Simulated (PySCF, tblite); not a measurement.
**C4H5FO: geometry, infrared bands, NMR shifts and spin-spin couplings**

What infrared bands, NMR shifts and spin-spin couplings should C4H5FO (`O=C(F)C1CC1`) show?

Programs: tblite 0.8.0 and PySCF 2.14.0, with density-fitted response routines of our own. Each step states its level of theory. These are calculated values for one molecule in the gas phase, unless marked as measured. Atoms are numbered from 0 throughout.

**The experiment to reproduce.**

Pretsch, Buehlmann, Badertscher, Structure Determination of Organic Compounds, 4th ed. (2009) reports, for a solution: 1H shift of H6 against TMS 1.66 ppm.

How close the calculation comes is told below.

### Step 1. The molecule as given

11 atoms, charge 0, multiplicity 1; geometry from: force field or distance geometry start.

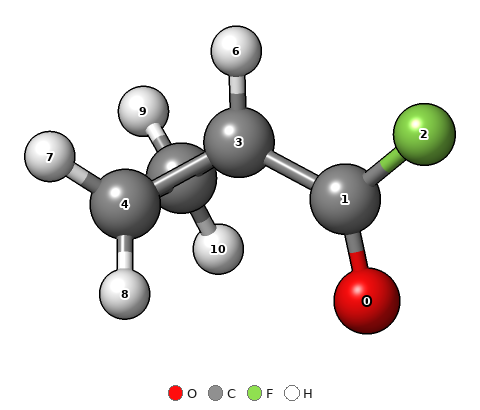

The starting geometry (oxygen red, carbon grey, fluorine green, hydrogen white), atoms numbered; sticks join atoms by distance.

### Step 2. Optimising the geometry with GFN2-xTB

What the job is given:

```
{"job": {"kind": "relax", "xc": "GFN2-xTB", "basis": "xTB"}, "charge": 0, "multiplicity": 1}
O      2.005300    -0.329900    -0.895600
C      1.564900    -0.013900     0.198100
F      2.465200     0.193500     1.191100
C      0.131100     0.139300     0.517200
C     -0.900600    -0.767300    -0.108800
C     -0.836900     0.685500    -0.499100
H     -0.046600     0.413900     1.555200
H     -1.729100    -1.090600     0.494100
H     -0.563300    -1.497500    -0.848000
H     -1.626100     1.340300    -0.144000
H     -0.458400     0.929400    -1.486100
```

Run with:

```bash
OMP_NUM_THREADS=1 python probes_run.py task.json out
```

The driver reads the jobs from task.json and runs them one after another.

Log:

```text
step      E/eV     max force
  0    -541.06007    3.177
  1    -541.07347    4.159
  2    -541.16117    0.583
  3    -541.17267    0.529
  4    -541.19566    0.236
  5    -541.20056    0.231
  6    -541.20634    0.160
  7    -541.20785    0.104
  8    -541.20899    0.083
  9    -541.20953    0.045
 10    -541.20979    0.030
 11    -541.20988    0.025
 12    -541.20996    0.025
 13    -541.21006    0.028
 14    -541.21015    0.034
 15    -541.21021    0.032
 16    -541.21026    0.026
 17    -541.21031    0.023
 18    -541.21037    0.022
 19    -541.21043    0.021
 20    -541.21048    0.019
 21    -541.21051    0.013
 22    -541.21053    0.010
 23    -541.21054    0.006
```

Step by step:

```tsv
step	energy from step 0 (eV)	largest force (eV/Å)
0	0.0000	3.1766
1	-0.0134	4.1591
2	-0.1011	0.5829
3	-0.1126	0.5289
4	-0.1356	0.2365
5	-0.1405	0.2306
6	-0.1463	0.1597
7	-0.1478	0.1039
8	-0.1489	0.0832
9	-0.1495	0.0455
10	-0.1497	0.0299
11	-0.1498	0.0247
12	-0.1499	0.0248
13	-0.1500	0.0280
14	-0.1501	0.0345
15	-0.1501	0.0316
16	-0.1502	0.0264
17	-0.1502	0.0232
18	-0.1503	0.0220
19	-0.1504	0.0206
20	-0.1504	0.0187
21	-0.1504	0.0133
22	-0.1505	0.0105
23	-0.1505	0.0063
```

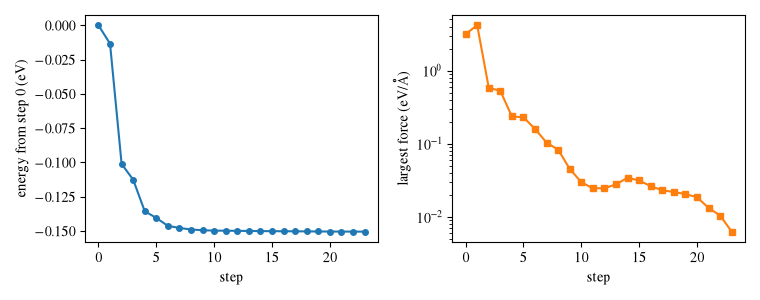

Energy and largest force along the relaxation.

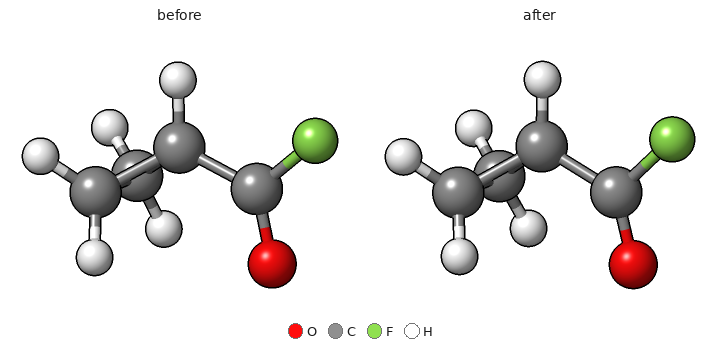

Before and after, at one scale.

Close pairs (by a distance rule), those that changed most:

```tsv
bond	before (Å)	after (Å)	change (Å)
O0–C1	1.221	1.182	-0.038
C4–C5	1.506	1.481	-0.025
C1–C3	1.477	1.461	-0.015
C1–F2	1.356	1.372	+0.015
C4–H8	1.092	1.079	-0.013
C3–C5	1.506	1.515	+0.009
C3–H6	1.088	1.081	-0.007
C5–H9	1.085	1.079	-0.007
```

The next job starts from the end point, and lists it.

### Step 3. Vibrational analysis with GFN2-xTB

What the job is given:

```
{"job": {"kind": "ir", "xc": "GFN2-xTB", "basis": "xTB"}, "charge": 0, "multiplicity": 1}
O      1.982492    -0.328183    -0.912493
C      1.523084    -0.032550     0.136150
F      2.368369     0.203191     1.190360
C      0.129421     0.138523     0.541449
C     -0.899042    -0.756459    -0.120343
C     -0.834155     0.674072    -0.498320
H     -0.010075     0.418379     1.576428
H     -1.712660    -1.104594     0.496517
H     -0.524665    -1.484290    -0.823680
H     -1.601456     1.348231    -0.151416
H     -0.415888     0.926349    -1.460616
```

Log:

```text
mode    cm-1     km/mol
  1      70.5      0.01
  2     212.6      3.44
  3     228.3      3.22
  4     422.4      9.21
  5     590.2     10.22
  6     677.9     28.94
  7     783.2     17.44
  8     825.0     28.30
  9     870.8      7.62
 10     934.6      3.23
 11     961.6    147.84
 12    1027.9    216.19
 13    1071.6      8.59
 14    1073.2      0.38
 15    1078.1      3.80
 16    1106.4     40.31
 17    1150.8      0.12
 18    1242.9     25.06
 19    1362.1     61.44
 20    1416.1      1.22
 21    1472.9     10.96
 22    1852.2    436.53
 23    3081.9      6.07
 24    3096.6      4.34
 25    3098.9     14.84
 26    3107.7      0.12
 27    3125.6     22.15
```

The strongest bands and the atoms that carry them (share of the mass-weighted mode):

```tsv
cm⁻¹	km/mol	atoms
678	28.9	C1 72 %
825	28.3	H9 15 %, H7 15 %, H10 14 %, H8 14 %
962	147.8	C1 42 %, F2 14 %, C3 12 %
1028	216.2	C3 22 %, C1 19 %, C4 17 %, C5 17 %
1106	40.3	H6 36 %, C3 21 %
1243	25.1	H6 38 %, C5 13 %, C4 13 %, C3 12 %
1362	61.4	C3 38 %, H6 13 %, H7 11 %, H9 11 %
1852	436.5	C1 62 %, O0 37 %
```

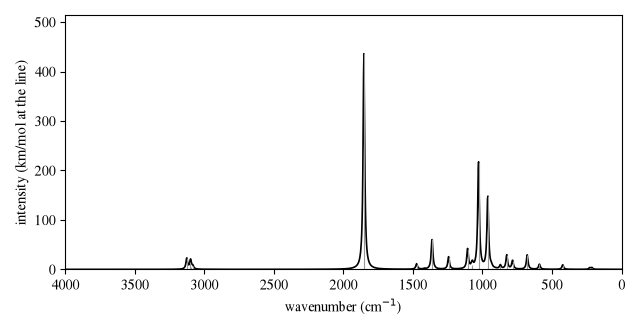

The infrared spectrum from these modes, unscaled. Lines are broadened to a width of 14 cm⁻¹ (Lorentzian).

### Step 4. NMR shieldings: PBE0/pcSseg-1

The job, as its differences from that of step 3:

```diff
@@ -1,2 +1,2 @@
-{"job": {"kind": "ir", "xc": "GFN2-xTB", "basis": "xTB"}, "charge": 0, "multiplicity": 1}
+{"job": {"kind": "nmr", "xc": "PBE0", "basis": "pcSseg-1"}, "charge": 0, "multiplicity": 1}
 O      1.982492    -0.328183    -0.912493
```

With the program's defaults for keys left out, this is: GIAO PBE0/pcSseg-1 NMR shielding, non-relativistic, gas phase.

Log:

```text
coarse grid: 9616 points
cycle   1  E = -329.9018644640  dE =  1.046e+00  |g| = 8.749e-01  |ddm| = 2.887e+00
cycle   2  E = -329.5188256942  dE =  3.830e-01  |g| = 1.700e+00  |ddm| = 1.498e+00
cycle   3  E = -330.0340861870  dE = -5.153e-01  |g| = 2.329e-01  |ddm| = 1.098e+00
cycle   4  E = -330.0429525317  dE = -8.866e-03  |g| = 7.433e-02  |ddm| = 1.867e-01
cycle   5  E = -330.0437148748  dE = -7.623e-04  |g| = 1.827e-02  |ddm| = 4.513e-02
cycle   6  E = -330.0437857628  dE = -7.089e-05  |g| = 5.370e-03  |ddm| = 1.683e-02
cycle   7  E = -330.0437913780  dE = -5.615e-06  |g| = 1.237e-03  |ddm| = 4.336e-03
final grid: 94504 points
cycle   8  E = -330.0970612154  dE = -1.848e-05  |g| = 1.245e-02  |ddm| = 2.497e-02
cycle   9  E = -330.0969949343  dE =  6.628e-05  |g| = 2.263e-02  |ddm| = 2.167e-02
cycle  10  E = -330.0970910305  dE = -9.610e-05  |g| = 2.443e-03  |ddm| = 1.408e-02
cycle  11  E = -330.0970922154  dE = -1.185e-06  |g| = 2.489e-04  |ddm| = 1.719e-03
cycle  12  E = -330.0970922210  dE = -5.569e-09  |g| = 1.579e-04  |ddm| = 2.632e-04
cycle  13  E = -330.0970922248  dE = -3.765e-09  |g| = 2.623e-05  |ddm| = 1.017e-04
cycle  14  E = -330.0970922249  dE = -1.401e-10  |g| = 7.590e-06  |ddm| = 2.733e-05
converged SCF energy = -330.0970922249

GIAO shielding tensors (ppm)
atom      isotropic    diamagn.    paramagn.     s11        s22        s33       span
  0 O      -73.793     402.140    -475.934   -329.254   -170.246    278.119    607.373
  1 C       11.217     249.164    -237.947   -107.482     42.119     99.015    206.497
  2 F      101.296     476.432    -375.137   -151.011    165.839    289.059    440.070
  3 C      174.347     254.390     -80.043    141.588    152.552    228.901     87.313
  4 C      172.660     251.158     -78.498    143.217    174.490    200.274     57.056
  5 C      172.712     251.170     -78.458    143.300    174.513    200.322     57.022
  6 H       30.070      31.588      -1.518     23.092     28.224     38.894     15.803
  7 H       30.592      30.204       0.388     25.154     26.129     40.493     15.339
  8 H       30.542      30.739      -0.197     25.205     27.610     38.811     13.606
  9 H       30.597      30.206       0.390     25.155     26.134     40.500     15.345
 10 H       30.537      30.738      -0.200     25.198     27.603     38.811     13.613
```

Run time: 11 s. Hardware: 1 thread, shared host.

The references, computed at this level on geometries of the same kind, shield at (ppm): 1H TMS 31.72, 13C TMS 186.9, 19F CFCl3 170.9, 17O H2O 336.1. Their shielding less the atom's gives the shift. The references are single molecules in the gas phase, so shifts against H2O, NH3, PH3, H3PO4 or CFCl3 are not on the usual liquid scales and can be off by tens of ppm. Atoms listed in one row are averaged.

```tsv
atoms	environment	σ (ppm)	δ (ppm)	δ scaled to CDCl3	measured
C1	carbonyl carbon	11.2	175.7	169.6	–
C4, C5	three-membered-ring carbon	172.7	14.2	12.0	–
C3	three-membered-ring carbon	174.3	12.6	10.4	–
H6	hydrogen on a three-membered-ring carbon	30.07	1.65	1.66	1.66
H8, H10	hydrogen on a three-membered-ring carbon	30.54	1.18	1.22	–
H7, H9	hydrogen on a three-membered-ring carbon	30.59	1.12	1.16	–
O0	carbonyl oxygen	-73.8	409.9	–	–
F2	fluorine bonded to C	101.3	69.7	–	–
```

The scaled column applies a straight-line fit of computed shieldings to shifts measured in CDCl3, and one for carbons that bear F (root-mean-square error 0.16 ppm for H, 1.9 ppm for C).

Measured values: solution, not stated per compound (mostly CDCl3 or CCl4); Pretsch, Buehlmann, Badertscher, Structure Determination of Organic Compounds, 4th ed. (2009), against TMS.

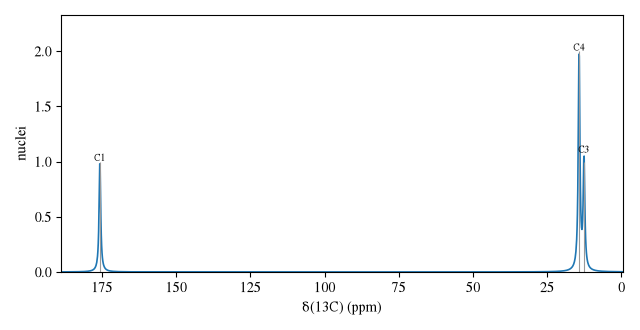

13C lines at the computed shifts, without couplings. Lines are broadened to a width of 0.65 ppm (Lorentzian).

The run also stored atomic charges by several schemes (e):

```tsv
atoms	Mulliken	IAO	Hirshfeld	ESP fit
O0	-0.36	-0.40	-0.23	-0.43
C1	0.62	0.61	0.24	0.68
F2	-0.29	-0.30	-0.11	-0.27
C3	-0.38	-0.21	-0.05	-0.24
C4, C5	-0.17	-0.27	-0.07	-0.27
```

Hirshfeld charges:

```tsv
atom	value (e)
O0	-0.23
C1	0.24
F2	-0.11
C3	-0.05
C4	-0.07
C5	-0.07
H6	0.06
H7	0.06
H8	0.06
H9	0.06
H10	0.06
```

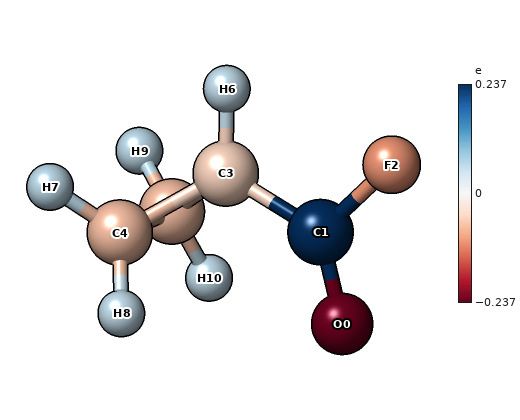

Hirshfeld charges, as colours on the atoms.

Mayer bond orders: O0–C1 2.07, C1–F2 0.95, C1–C3 1.00, C3–C4 0.91, C4–C5 0.99, C5–C3 0.91.

Ring of atoms C3, C4, C5: NICS(0) -45.0, NICS(1) -8.6, NICS(1)zz -24.2 ppm (means of both faces).

In rings of three or four atoms NICS is ruled by the nearby σ bonds, so it says little on aromaticity.

### Step 5. J couplings: B3LYP/pcJ-1

The job, as its differences from that of step 4:

```diff
@@ -1,2 +1,2 @@
-{"job": {"kind": "nmr", "xc": "PBE0", "basis": "pcSseg-1"}, "charge": 0, "multiplicity": 1}
+{"job": {"kind": "j", "xc": "B3LYP", "basis": "pcJ-1"}, "charge": 0, "multiplicity": 1}
 O      1.982492    -0.328183    -0.912493
```

Method: B3LYP/pcJ-1 indirect spin-spin coupling, non-relativistic, gas phase.

Log:

```text
coarse grid: 9616 points
cycle   1  E = -330.2752496066  dE =  9.852e-01  |g| = 9.506e-01  |ddm| = 2.724e+00
cycle   2  E = -329.7537130821  dE =  5.215e-01  |g| = 1.949e+00  |ddm| = 1.686e+00
cycle   3  E = -330.4210888136  dE = -6.674e-01  |g| = 2.954e-01  |ddm| = 1.273e+00
cycle   4  E = -330.4351529837  dE = -1.406e-02  |g| = 1.014e-01  |ddm| = 2.330e-01
cycle   5  E = -330.4364947144  dE = -1.342e-03  |g| = 2.604e-02  |ddm| = 5.857e-02
cycle   6  E = -330.4366354948  dE = -1.408e-04  |g| = 7.528e-03  |ddm| = 2.294e-02
cycle   7  E = -330.4366460162  dE = -1.052e-05  |g| = 1.822e-03  |ddm| = 6.161e-03
cycle   8  E = -330.4366466807  dE = -6.645e-07  |g| = 3.458e-04  |ddm| = 1.719e-03
final grid: 94504 points
cycle   9  E = -330.4977569936  dE = -1.460e-04  |g| = 7.014e-03  |ddm| = 1.816e-02
cycle  10  E = -330.4977429329  dE =  1.406e-05  |g| = 1.104e-02  |ddm| = 1.144e-02
cycle  11  E = -330.4977658955  dE = -2.296e-05  |g| = 1.549e-03  |ddm| = 7.345e-03
cycle  12  E = -330.4977661442  dE = -2.487e-07  |g| = 1.013e-03  |ddm| = 1.468e-03
cycle  13  E = -330.4977663153  dE = -1.710e-07  |g| = 2.347e-04  |ddm| = 6.788e-04
cycle  14  E = -330.4977663239  dE = -8.686e-09  |g| = 3.124e-05  |ddm| = 1.480e-04
cycle  15  E = -330.4977663241  dE = -1.785e-10  |g| = 1.124e-05  |ddm| = 3.264e-05
converged SCF energy = -330.4977663241

Indirect spin-spin couplings (Hz)
  i      j    bonds     total        FC       PSO       DSO        SD
  0 O    1 C    1     23.595    11.817    11.885    -0.107         -
  0 O    2 F    2     59.263   -11.620    73.652     0.231    -3.000
  0 O    3 C    2     -0.348    -1.922     1.536     0.039         -
  0 O    4 C    3     -0.851    -0.736    -0.125     0.010         -
  0 O    5 C    3     -0.849    -0.735    -0.123     0.010         -
  0 O    6 H    3     -1.248    -1.648     0.038     0.361         -
  0 O    7 H    4     -0.249    -0.187    -0.278     0.216         -
  0 O    9 H    4     -0.247    -0.185    -0.277     0.215         -
  1 C    2 F    1   -405.629  -366.649   -43.148     1.027     3.140
  1 C    3 C    1     90.248    92.580    -2.708     0.376         -
  1 C    4 C    2     -1.710    -1.533    -0.223     0.046         -
  1 C    5 C    2     -1.705    -1.528    -0.222     0.046         -
  1 C    6 H    2     -2.895    -2.577    -0.383     0.065         -
  1 C    7 H    3      3.657     3.638     0.302    -0.283         -
  1 C    8 H    3      6.425     6.577    -0.397     0.245         -
  1 C    9 H    3      3.670     3.651     0.302    -0.283         -
  1 C   10 H    3      6.414     6.568    -0.397     0.243         -
  2 F    3 C    2     82.854    91.342    -8.397     0.034    -0.125
  2 F    4 C    3     -2.191    -1.715    -0.497    -0.296     0.317
  2 F    5 C    3     -2.156    -1.699    -0.496    -0.297     0.336
  2 F    6 H    3     -3.248     0.075    -2.558     0.475    -1.240
  2 F    7 H    4     -0.525    -0.416     1.195    -1.121    -0.183
  2 F    8 H    4     -0.324     0.365     0.450    -1.097    -0.041
  2 F    9 H    4     -0.516    -0.414     1.201    -1.124    -0.180
  2 F   10 H    4     -0.355     0.338     0.448    -1.102    -0.039
  3 C    4 C    1     12.048    12.498    -0.671     0.222         -
  3 C    5 C    1     12.094    12.546    -0.674     0.222         -
  3 C    6 H    1    179.059   177.581     0.326     1.153         -
  3 C    7 H    2     -1.300    -1.428     0.343    -0.214         -
  3 C    8 H    2     -2.373    -2.557     0.381    -0.197         -
  3 C    9 H    2     -1.292    -1.420     0.342    -0.214         -
  3 C   10 H    2     -2.380    -2.563     0.381    -0.197         -
  4 C    5 C    1     18.347    20.071    -1.903     0.180         -
  4 C    6 H    2     -0.846    -0.988     0.432    -0.290         -
  4 C    7 H    1    171.483   170.114     0.563     0.806         -
  4 C    8 H    1    173.798   172.535     0.404     0.858         -
  4 C    9 H    2     -1.791    -1.699     0.291    -0.383         -
  4 C   10 H    2     -1.674    -1.585     0.244    -0.332         -
  5 C    6 H    2     -0.829    -0.971     0.432    -0.290         -
  5 C    7 H    2     -1.788    -1.697     0.292    -0.383         -
  5 C    8 H    2     -1.678    -1.590     0.243    -0.331         -
  5 C    9 H    1    171.402   170.031     0.565     0.806         -
  5 C   10 H    1    173.833   172.571     0.404     0.858         -
  6 H    7 H    3      8.957     8.999     0.158    -0.200         -
  6 H    8 H    3      5.058     5.075     2.623    -2.640         -
  6 H    9 H    3      8.945     8.987     0.158    -0.199         -
  6 H   10 H    3      5.060     5.077     2.623    -2.640         -
  7 H    8 H    2     -5.720    -5.850     3.150    -3.019         -
  7 H    9 H    3     10.173    10.284     0.436    -0.547         -
  7 H   10 H    3      8.113     8.192     2.770    -2.848         -
  8 H    9 H    3      8.121     8.199     2.770    -2.849         -
  8 H   10 H    3     11.264    11.348     0.129    -0.212         -
  9 H   10 H    2     -5.746    -5.877     3.148    -3.018         -
```

It took 24 s on 1 thread, shared host.

Couplings of 1 Hz or more, nine at most for each number of bonds, with means over like pairs (isotopes 13C, 19F, 1H, 17O):

```tsv
pair	bonds	J (Hz)	Fermi contact (Hz)	dihedral (°)	measured size
C1–F2	1	-405.6	-366.6	–	–
C3–H6	1	179.1	177.6	–	–
C4–H8	1	173.8	172.6	–	–
C4–H7	1	171.4	170.1	–	–
C1–C3	1	90.2	92.6	–	–
O0–C1	1	23.6	11.8	–	–
C4–C5	1	18.3	20.1	–	–
C3–C4	1	12.1	12.5	–	–
F2–C3	2	82.9	91.3	–	–
O0–F2	2	59.3	-11.6	–	–
H7–H8	2	-5.7	-5.9	–	4.5
C1–H6	2	-2.9	-2.6	–	–
C3–H8	2	-2.4	-2.6	–	–
C4–H9	2	-1.8	-1.7	–	–
C1–C4	2	-1.7	-1.5	–	–
C4–H10	2	-1.7	-1.6	–	–
C3–H7	2	-1.3	-1.4	–	–
H8–H10	3	11.3	11.3	0	–
H7–H9	3	10.2	10.3	0	–
H6–H7	3	9.0	9.0	-2	8.0
H7–H10	3	8.1	8.2	-147	–
C1–H8	3	6.4	6.6	2	–
H6–H8	3	5.1	5.1	-143	4.6
C1–H7	3	3.7	3.6	143	–
F2–H6	3	-3.2	0.1	0	–
F2–C4	3	-2.2	-1.7	-146	–
```

Measured values: solution (compiled); Pretsch, Buehlmann, Badertscher, Structure Determination of Organic Compounds, 4th ed., Springer 2009.

The spin-dipole term was solved for some atoms only; pairs without it lack that part.

The response was solved for the nuclei of C, F, H alone, so couplings that need other nuclei can be missing.

Quadrupole couplings from the field gradients of the same density:

```tsv
atom	isotope	eQq/h (MHz)	η
O0	17O	8.800	0.33
```

Joined with the shifts from before (PBE0/pcSseg-1, scaled to CDCl3), the couplings predict the line list below for 300 MHz. H–H couplings in it are scaled by factors fitted to measured ones, so they differ from the table.

1H NMR δ 1.66 (m, 1H), 1.22 (m, 2H), 1.16 (m, 2H).

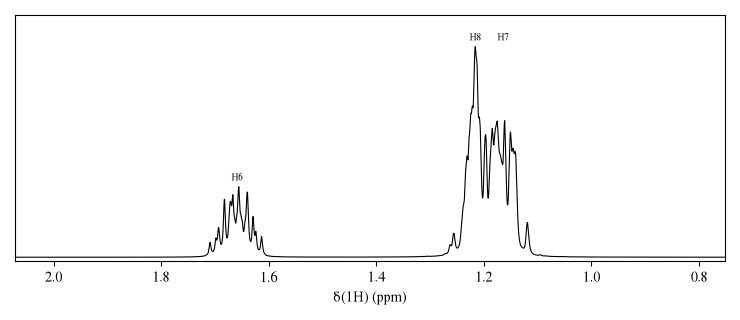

Simulated proton spectrum at 300 MHz, by exact diagonalisation of each spin system; lines 1.2 Hz wide, exchangeable protons uncoupled.

### Step 6. Summary of results

| quantity | value |
| --- | --- |
| strongest single infrared mode (GFN2-xTB) | 1852 cm⁻¹, 437 km/mol |
| zero-point energy (GFN2-xTB) | 51.4 kcal/mol |
| 13C shifts against TMS (PBE0/pcSseg-1, means over atoms taken as alike) | 175.7, 14.2, 12.6 ppm |
| 1H shifts against TMS (PBE0/pcSseg-1, means over atoms taken as alike) | 1.65, 1.18, 1.12 ppm |
| 17O shifts against H2O (PBE0/pcSseg-1) | 409.9 ppm |
| 19F shifts against CFCl3 (PBE0/pcSseg-1) | 69.7 ppm |
| measured, and computed on the same scale | H6 δ 1.66, 1.65 ppm |
| largest coupling of the table (B3LYP/pcJ-1) | 1J(C,F) C1–F2, -405.6 Hz |

In words: Over 23 steps the energy fell by 0.150 eV; of the close pairs, O0–C1 changed most, 1.221 to 1.182 Å. All 27 modes are real, so the xTB geometry is a minimum. The strongest single mode, at 1852 cm⁻¹, moves mainly C1 and O0. GFN2-xTB is a fitted tight-binding method: band positions and strengths are rough. Its intensities can rank the bands wrongly. At PBE0/pcSseg-1: The largest span, 607 ppm, is at O0, where the paramagnetic term is -476 ppm. The one measured 1H shift is missed by -0.01 ppm (computed less measured, unscaled). Vibration, temperature and solvent are missing from the calculation, and it holds one conformer, so part of the miss against the measured shifts is not the functional's. Of the pairs tabulated at B3LYP/pcJ-1, C1–F2 couples most strongly (-405.6 Hz; Fermi contact -366.6 Hz). Couplings across rotatable bonds belong to this one conformer; where others are populated, the observed values are averages. The 3 measured couplings differ from the computed sizes by 0.9 Hz on average; vibrational averaging and surroundings are not included.
